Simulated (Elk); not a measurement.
# AlAs (F-43m): optical spectra by all-electron TDDFT kernels and BSE

Wanted: ε₂ and ε(0) of AlAs (F-43m) at five levels, with cost.

Method: PBE with a scissors shift, linear response and BSE, all-electron APW+lo, in Elk 11.2.3 (patched build).

## Step 1: Set-up

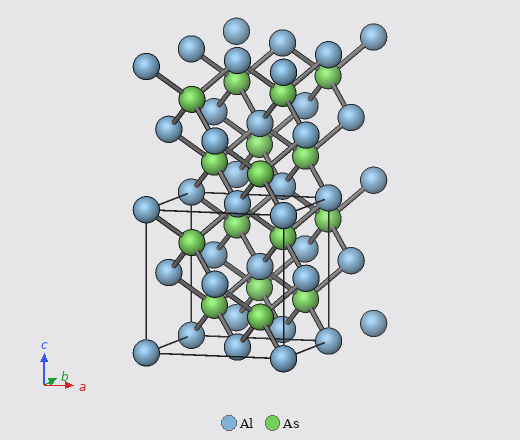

The starting structure, seen slightly off an axis (aluminium light blue, arsenic green). 1×2×2 cells are drawn. This picture shows the conventional cell, with its axes. Bonds to atoms that aren't drawn are left out. Some periodic images of atoms are drawn too.

The cell and positions come from the Crystallography Open Database and are kept as given unless a step says otherwise.

## Step 2: Ground state

The input, elk.in:

```
tasks
  0

xctype
  20

rgkmax
  8.5

gmaxvr
  18.0

lmaxapw
  10

lmaxo
  8

nxlo
  2

lorbcnd
  .true.

autolinengy
  .true.

tshift
  .false.

ngridk
  6 6 6

swidth
  0.0005

maxscl
  80

sppath
  './'

avec
  0.0000000000 5.3486808231 5.3486808231
  5.3486808231 0.0000000000 5.3486808231
  5.3486808231 5.3486808231 -0.0000000000

atoms
  2
  'Al.in'
  1
  0.0000000000 0.0000000000 0.0000000000
  'As.in'
  1
  0.2500000000 0.2500000000 0.2500000000
```

On the command line:

```console
$ OMP_NUM_THREADS=4 elk > log
```

Numbers of over 12 decimals in the logs are rounded to 6 here.

What it wrote:

```text
┌─────────────────────────┐
│ Elk code version 11.2.3 │
└─────────────────────────┘

All units are atomic (Hartree, Bohr, etc.)

┌─────────────────────────────────────────────────┐
│ Ground-state run starting from atomic densities │
└─────────────────────────────────────────────────┘

Lattice vectors :
   0.000000000       5.348680823       5.348680823
   5.348680823       0.000000000       5.348680823
   5.348680823       5.348680823      -0.000000000

Reciprocal lattice vectors :
 -0.5873584081      0.5873584081      0.5873584081
  0.5873584081     -0.5873584081      0.5873584081
  0.5873584081      0.5873584081     -0.5873584081

Unit cell volume      :    306.0342570
Brillouin zone volume :   0.8105308728

Muffin-tin inner radius fraction :   0.1000000000E-01

Nuclei treated as point charges

Species : 1 (Al)
 parameters loaded from : Al.in
 name : aluminium
 nuclear charge    :   -13.00000000
 electronic charge :    13.00000000
 atomic mass :    49184.33496
 muffin-tin radius :    2.191436007
 number of radial points in muffin-tin :    793
 inner part over the whole radius :   0.9832858087E-02
 number on inner part of muffin-tin    :    552
 approximate nuclear radius :   0.5839653600E-04
 number of mesh points to nuclear radius :    244
 atomic positions (lattice), magnetic fields (Cartesian) :
  1 :   0.00000000  0.00000000  0.00000000    0.00000000  0.00000000  0.00000000

Species : 2 (As)
 parameters loaded from : As.in
 name : arsenic
 nuclear charge    :   -33.00000000
 electronic charge :    33.00000000
 atomic mass :    136573.7220
 muffin-tin radius :    2.390657462
 number of radial points in muffin-tin :    993
 inner part over the whole radius :   0.9873314957E-02
 number on inner part of muffin-tin    :    702
 approximate nuclear radius :   0.7712558785E-04
 number of mesh points to nuclear radius :    341
 atomic positions (lattice), magnetic fields (Cartesian) :
  1 :   0.25000000  0.25000000  0.25000000    0.00000000  0.00000000  0.00000000

Total number of atoms per unit cell :    2
Total muffin-tin volume :    101.3156209
 ratio of muffin-tin to unit cell volume :   0.3310597379

Spin treatment :
 spin-unpolarised

Number of Bravais lattice symmetries :   48
Number of crystal symmetries         :   24
Crystal has no inversion symmetry
Complex Hermitian eigensolver will be used

k-point grid :      6     6     6
k-point offset :    0.000000000       0.000000000       0.000000000
k-point set is reduced with full crystal symmetry group
Total number of k-points :       22

Muffin-tin radius times maximum |G+k| :    8.500000000
 using average radius
Maximum |G+k| for APW functions       :    3.710094548
Maximum (1/2)|G+k|²                   :    6.882400778
Maximum |G| for potential and density :    18.00000000
Constant for pseudocharge density :   11
 order of it for each species :   18  18
[...]
core electron kinetic       :      2311.3092097742
 Coulomb                     :     -4957.4642364349
 Coulomb potential           :     -3857.8238262039
 nuclear-nuclear             :     -301.74812094027
 electron-nuclear            :     -5458.9022479792
 Hartree                     :      803.18613248452
 Madelung                    :     -3028.5523233330
 xc potential                :     -139.00470011648
 exchange                    :     -100.46294951158
 correlation                 :     -2.114306
 electron entropic           :    -0.10215132817761E-11
 total energy                :     -2504.2953754387

Difference between fixed linearisation and Fermi energies (dlefe) :  -0.1695892356

Density of states at Fermi energy :   0.1998766424E-06
 (states/Hartree/unit cell)

Estimated indirect band gap :   0.7158616578E-01
 from k-point 1 to k-point 16
Estimated direct band gap   :   0.8696235366E-01
 at k-point 1

Charges :
 core                        :    22.00000000
 valence                     :    24.00000000
 interstitial                :    3.029458189
 muffin-tins (core leakage)
  species : 1 (Al)
   atom 1                    :    11.17171766     (  0.5049913936E-03)
  species : 2 (As)
   atom 1                    :    31.79882415     (  0.1531257718E-03)
 total in muffin-tins        :    42.97054181
 total calculated charge     :    45.99938609
 total charge                :    46.00000000
 error                       :   0.6139143948E-03

[... loops left out ...]

┌──────────────────┐
│ Loop number : 15 │
└──────────────────┘

Energies :
 Fermi                       :     0.167926
 sum of occupied eigenvalues :     -1436.1210073670
 electron kinetic            :      2555.3310156551
 core electron kinetic       :      2311.0421759238
 Coulomb                     :     -4956.7593255916
 Coulomb potential           :     -3858.2477070966
 nuclear-nuclear             :     -301.74812094027
 electron-nuclear            :     -5456.9419932493
 Hartree                     :      801.93078859797
 Madelung                    :     -3027.6354720433
 xc potential                :     -133.20431592555
 exchange                    :     -100.41105230936
 correlation                 :     -2.115638
 electron entropic           :    -0.10215167582633E-11
 total energy                :     -2503.9550005005

Difference between fixed linearisation and Fermi energies (dlefe) :  -0.1735089155

Density of states at Fermi energy :   0.1998765912E-06
 (states/Hartree/unit cell)

Estimated indirect band gap :   0.5296013026E-01
 from k-point 1 to k-point 16
Estimated direct band gap   :   0.7546947983E-01
 at k-point 1

Charges :
 core                        :    22.00000000
 valence                     :    24.00000000
 interstitial                :    3.105894602
 muffin-tins (core leakage)
  species : 1 (Al)
   atom 1                    :    11.22048033     (  0.4912541969E-03)
  species : 2 (As)
   atom 1                    :    31.67362507     (  0.1534794555E-03)
 total in muffin-tins        :    42.89410540
 total calculated charge     :    45.99939691
 total charge                :    46.00000000
 error                       :   0.6030907974E-03

┌──────────────────────────────┐
│ Self-consistent loop stopped │
└──────────────────────────────┘

Warning : core states of species 1 leak from the muffin-tin :   0.4912541969E-03

Warning : core states of species 2 leak from the muffin-tin :   0.1534794555E-03

Wrote STATE.OUT
```

Wall time 19 s (4 threads of Arm Neoverse V1, shared host); peak memory 0.16 GiB.

Gap 1.44 eV, least direct gap 2.05 eV on this mesh.

## Step 3: TB09 potential

elk.in: that of step 2 with these lines changed.

```diff
@@ -4,3 +4,3 @@
 xctype
-  20
+  100 208 12
 
@@ -18,9 +18,3 @@
 
-nxlo
-  2
-
 lorbcnd
-  .true.
-
-autolinengy
   .true.
@@ -37,3 +31,15 @@
 maxscl
-  80
+  200
+
+mixtype
+  1
+
+epspot
+  1.e-5
+
+epsengy
+  1.0
+
+beta0
+  0.05
```

On the command line:

```console
$ OMP_NUM_THREADS=4 elk > log
```

What it wrote:

```text
┌─────────────────────────┐
│ Elk code version 11.2.3 │
└─────────────────────────┘

All units are atomic (Hartree, Bohr, etc.)

┌─────────────────────────────────────────────────┐
│ Ground-state run starting from atomic densities │
└─────────────────────────────────────────────────┘

Lattice vectors :
   0.000000000       5.348680823       5.348680823
   5.348680823       0.000000000       5.348680823
   5.348680823       5.348680823      -0.000000000

Reciprocal lattice vectors :
 -0.5873584081      0.5873584081      0.5873584081
[...]
species : 2 (As)
   atom 1                    :    31.73509151     (  0.1410986047E-03)
 total in muffin-tins        :    42.90420239
 total calculated charge     :    45.99952655
 total charge                :    46.00000000
 error                       :   0.4734532710E-03

Tran-Blaha '09 constant c :    1.181106057

┌──────────────────────────────┐
│ Self-consistent loop stopped │
└──────────────────────────────┘

Warning : core states of species 1 leak from the muffin-tin :   0.3942726401E-03

Warning : core states of species 2 leak from the muffin-tin :   0.1410986047E-03

Wrote STATE.OUT
[key lines of the parts left out:]
total energy                :     -2401.2582545736
```

Wall time 6 min (4 threads); peak memory 0.18 GiB.

Gap 2.21 eV, least direct gap 3.19 eV on this mesh. The potential's own target was not met, but the gap had settled. The shift taken is 1.140 eV.

## Step 4: Shifted mesh for spectra

Spectra converge faster on a mesh shifted off the symmetry points, so the states are solved again there.

elk.in: that of step 3 with these lines changed.

```diff
@@ -4,3 +4,3 @@
 xctype
-  100 208 12
+  20
 
@@ -18,3 +18,9 @@
 
+nxlo
+  2
+
 lorbcnd
+  .true.
+
+autolinengy
   .true.
@@ -25,3 +31,3 @@
 ngridk
-  6 6 6
+  4 4 4
 
@@ -31,15 +37,9 @@
 maxscl
-  200
+  80
 
-mixtype
-  1
+vkloff
+  0.05 0.15 0.25
 
-epspot
-  1.e-5
-
-epsengy
-  1.0
-
-beta0
-  0.05
+nempty
+  10
```

On the command line:

```console
$ OMP_NUM_THREADS=4 elk > log
```

What it wrote:

```text
┌─────────────────────────┐
│ Elk code version 11.2.3 │
└─────────────────────────┘

All units are atomic (Hartree, Bohr, etc.)

┌─────────────────────────────────────────────────┐
│ Ground-state run starting from atomic densities │
└─────────────────────────────────────────────────┘

Lattice vectors :
   0.000000000       5.348680823       5.348680823
   5.348680823       0.000000000       5.348680823
   5.348680823       5.348680823      -0.000000000

Reciprocal lattice vectors :
 -0.5873584081      0.5873584081      0.5873584081
[...]
species : 1 (Al)
   atom 1                    :    11.21955338     (  0.4911186045E-03)
  species : 2 (As)
   atom 1                    :    31.67937112     (  0.1535609062E-03)
 total in muffin-tins        :    42.89892450
 total calculated charge     :    45.99939638
 total charge                :    46.00000000
 error                       :   0.6036242452E-03

┌──────────────────────────────┐
│ Self-consistent loop stopped │
└──────────────────────────────┘

Warning : core states of species 1 leak from the muffin-tin :   0.4911186045E-03

Warning : core states of species 2 leak from the muffin-tin :   0.1535609062E-03

Wrote STATE.OUT
[key lines of the parts left out:]
total energy                :     -2503.9530660474
```

The job ended after 45 s (4 threads; peak memory 0.17 GiB; 2.8 min of CPU time).

Gap 1.55 eV, least direct gap 2.41 eV on this mesh.

## Step 5: Independent particles

The simplest spectrum: a sum over transitions, no local fields.

elk.in: that of step 4 with these lines changed.

```diff
@@ -1,3 +1,4 @@
 tasks
-  0
+  120
+  121
 
@@ -33,8 +34,2 @@
 
-swidth
-  0.0005
-
-maxscl
-  80
-
 vkloff
@@ -44,2 +39,20 @@
   10
+
+swidth
+  0.00551
+
+scissor
+  0.04191
+
+gmaxrf
+  2.5
+
+wplot
+  243 100 0
+  0.0 0.4481
+
+optcomp
+  1 1
+  2 2
+  3 3
```

On the command line:

```console
$ OMP_NUM_THREADS=4 elk > log
```

What it wrote:

```text
┌─────────────────────────────────┐
│ Elk code version 11.2.3 started │
└─────────────────────────────────┘

Info(readinput): the functional depends on the density's gradient
 muffin-tin radial points multiplied by    2.00000
 (not where nrmtscf is given)

┌────────────────────┐
│ Current task : 120 │
└────────────────────┘
Info(checkmt): changed muffin-tin radius of species 1 (Al) from   2.2000 to   2.1914
Info(checkmt): changed muffin-tin radius of species 2 (As) from   2.4000 to   2.3907

Info(genpmat): 1 of 64 k-points
Info(genpmat): 2 of 64 k-points
[... further progress lines ...]

Info(writepmat):
 momentum matrix elements written to file PMAT.OUT

┌────────────────────┐
│ Current task : 121 │
└────────────────────┘
Info(dielectric): 1 of 64 k-points
Info(dielectric): 3 of 64 k-points
[... further progress lines ...]

Info(dielectric):
 dielectric tensor written to EPSILON_ij.OUT
 optical conductivity written to SIGMA_ij.OUT
 for components
  i = 1, j = 1
  i = 2, j = 2
  i = 3, j = 3

┌──────────────────┐
│ Elk code stopped │
└──────────────────┘
```

Run time: 1.8 s. Hardware: 4 threads; peak memory 0.12 GiB.

ε(0) = 9.95, tallest peak 41.3 at 5.42 eV.

## Step 6: RPA with local fields

Local fields come in through the Hartree kernel.

elk.in: that of step 5 with these lines changed.

```diff
@@ -1,4 +1,3 @@
 tasks
-  120
-  121
+  320
 
@@ -47,3 +46,3 @@
 gmaxrf
-  2.5
+  1.5
 
@@ -57,2 +56,5 @@
   3 3
+
+fxctype
+  1
```

On the command line:

```console
$ OMP_NUM_THREADS=4 elk > log
```

What it wrote:

```text
┌─────────────────────────────────┐
│ Elk code version 11.2.3 started │
└─────────────────────────────────┘

Info(readinput): the functional depends on the density's gradient
 muffin-tin radial points multiplied by    2.00000
 (not where nrmtscf is given)

┌────────────────────┐
│ Current task : 320 │
└────────────────────┘
Info(checkmt): changed muffin-tin radius of species 1 (Al) from   2.2000 to   2.1914
Info(checkmt): changed muffin-tin radius of species 2 (As) from   2.4000 to   2.3907
Info(tddftlr): 1 of 64 k-points
Info(tddftlr): 2 of 64 k-points
[... further progress lines ...]

Info(tddftlr):
 Dielectric tensor written to EPSILON_TDDFT_ij.OUT
 Inverse written to EPSINV_TDDFT_ij.OUT
 Macroscopic part written to EPSM_TDDFT_ij.OUT
 for components
  i = 1, j = 1
  i = 2, j = 2
  i = 3, j = 3

 Faraday angle parameters Δδ and Δβ written to FARADAY.OUT
 MOKE Kerr angle written to KERR_TDDFT.OUT
 Magnetic linear dichroism (MLD) spectrum written to MLD.OUT

 Note that the q-vector is zero and therefore the head of the
 tensor is a 3 × 3 matrix and the wings are 3 × ngrf matrices

┌──────────────────┐
│ Elk code stopped │
└──────────────────┘
```

The job ended after 4.8 s (4 threads; peak memory 0.13 GiB).

ε(0) = 9.21, tallest peak 34.6 at 5.47 eV.

## Step 7: Bootstrap kernel

The bootstrap kernel is long-ranged and tied to the screening, and can bind an exciton.

elk.in: that of step 6 with these lines changed.

```diff
@@ -58,3 +58,3 @@
 fxctype
-  1
+  210
```

On the command line:

```console
$ OMP_NUM_THREADS=4 elk > log
```

What it wrote:

```text
┌─────────────────────────────────┐
│ Elk code version 11.2.3 started │
└─────────────────────────────────┘

Info(readinput): the functional depends on the density's gradient
 muffin-tin radial points multiplied by    2.00000
 (not where nrmtscf is given)

┌────────────────────┐
│ Current task : 320 │
└────────────────────┘
Info(checkmt): changed muffin-tin radius of species 1 (Al) from   2.2000 to   2.1914
Info(checkmt): changed muffin-tin radius of species 2 (As) from   2.4000 to   2.3907
Info(tddftlr): 1 of 64 k-points
Info(tddftlr): 2 of 64 k-points
[...]
Info(tddftlr): done 10 bootstrap iterations
 head of matrix v⁻¹⸍² f_xc v⁻¹⸍² :   0.9049260575E-01
  multiplied by -4π gives α :   -1.137163622

Info(tddftlr):
 Dielectric tensor written to EPSILON_TDDFT_ij.OUT
 Inverse written to EPSINV_TDDFT_ij.OUT
 Macroscopic part written to EPSM_TDDFT_ij.OUT
 for components
  i = 1, j = 1
  i = 2, j = 2
  i = 3, j = 3

 Faraday angle parameters Δδ and Δβ written to FARADAY.OUT
 MOKE Kerr angle written to KERR_TDDFT.OUT
 Magnetic linear dichroism (MLD) spectrum written to MLD.OUT

 Note that the q-vector is zero and therefore the head of the
 tensor is a 3 × 3 matrix and the wings are 3 × ngrf matrices

┌──────────────────┐
│ Elk code stopped │
└──────────────────┘
```

It took 4.8 s on 4 threads; peak memory 0.13 GiB; 18 s of CPU time.

ε(0) = 9.98, tallest peak 33.6 at 4.32 eV.

## Step 8: Adiabatic LDA kernel

A local kernel lacks the 1/q² term that binds excitons in a solid.

elk.in: that of step 7 with these lines changed.

```diff
@@ -58,3 +58,3 @@
 fxctype
-  210
+  3
```

On the command line:

```console
$ OMP_NUM_THREADS=4 elk > log
```

What it wrote:

```text
┌─────────────────────────────────┐
│ Elk code version 11.2.3 started │
└─────────────────────────────────┘

Info(readinput): the functional depends on the density's gradient
 muffin-tin radial points multiplied by    2.00000
 (not where nrmtscf is given)

┌────────────────────┐
│ Current task : 320 │
└────────────────────┘
Info(checkmt): changed muffin-tin radius of species 1 (Al) from   2.2000 to   2.1914
Info(checkmt): changed muffin-tin radius of species 2 (As) from   2.4000 to   2.3907
Info(tddftlr): 1 of 64 k-points
Info(tddftlr): 2 of 64 k-points
[... further progress lines ...]

Info(tddftlr):
 Dielectric tensor written to EPSILON_TDDFT_ij.OUT
 Inverse written to EPSINV_TDDFT_ij.OUT
 Macroscopic part written to EPSM_TDDFT_ij.OUT
 for components
  i = 1, j = 1
  i = 2, j = 2
  i = 3, j = 3

 Faraday angle parameters Δδ and Δβ written to FARADAY.OUT
 MOKE Kerr angle written to KERR_TDDFT.OUT
 Magnetic linear dichroism (MLD) spectrum written to MLD.OUT

 Note that the q-vector is zero and therefore the head of the
 tensor is a 3 × 3 matrix and the wings are 3 × ngrf matrices

┌──────────────────┐
│ Elk code stopped │
└──────────────────┘
```

Wall time 6.5 s (4 threads); peak memory 0.13 GiB; 19 s of CPU time.

ε(0) = 9.39, tallest peak 36.1 at 5.47 eV.

## Step 9: Inverse dielectric matrix

The static inverse dielectric matrix screens the electron-hole attraction in the next steps.

elk.in: that of step 8 with these lines changed.

```diff
@@ -1,3 +1,3 @@
 tasks
-  320
+  180
 
@@ -46,3 +46,3 @@
 gmaxrf
-  1.5
+  2.5
 
@@ -56,5 +56,2 @@
   3 3
-
-fxctype
-  3
```

On the command line:

```console
$ OMP_NUM_THREADS=4 elk > log
```

What it wrote:

```text
┌─────────────────────────────────┐
│ Elk code version 11.2.3 started │
└─────────────────────────────────┘

Info(readinput): the functional depends on the density's gradient
 muffin-tin radial points multiplied by    2.00000
 (not where nrmtscf is given)

┌────────────────────┐
│ Current task : 180 │
└────────────────────┘
Info(checkmt): changed muffin-tin radius of species 1 (Al) from   2.2000 to   2.1914
Info(checkmt): changed muffin-tin radius of species 2 (As) from   2.4000 to   2.3907

Info(epsinv): 1 of 10 q-points
Info(epsinv): 2 of 10 q-points
[... further progress lines ...]

Info(writeepsinv):
 inverse RPA dielectric function, ϵ⁻¹(G,G',q,w), written to EPSINV.OUT

┌──────────────────┐
│ Elk code stopped │
└──────────────────┘
```

It took 81 s on 4 threads; peak memory 0.13 GiB.

(Part 1 of 2 ends here.)

[Paths, hosts, dates, memory and timing lines, banners, echoed tables and standing remarks are left out of the program output.]

[Logs are printed without paths, hosts, clocks, repeated set-up lines and the standing remarks that a program may print on its own settings, such as how far it seeks lower states.]

[Runs of the session that timed out or met a known fault of the program may be left out.]

[Hosts, paths, dates, database ids (printed as entryN), source tags and the programs' standing remarks are cut or masked in the printed files.]
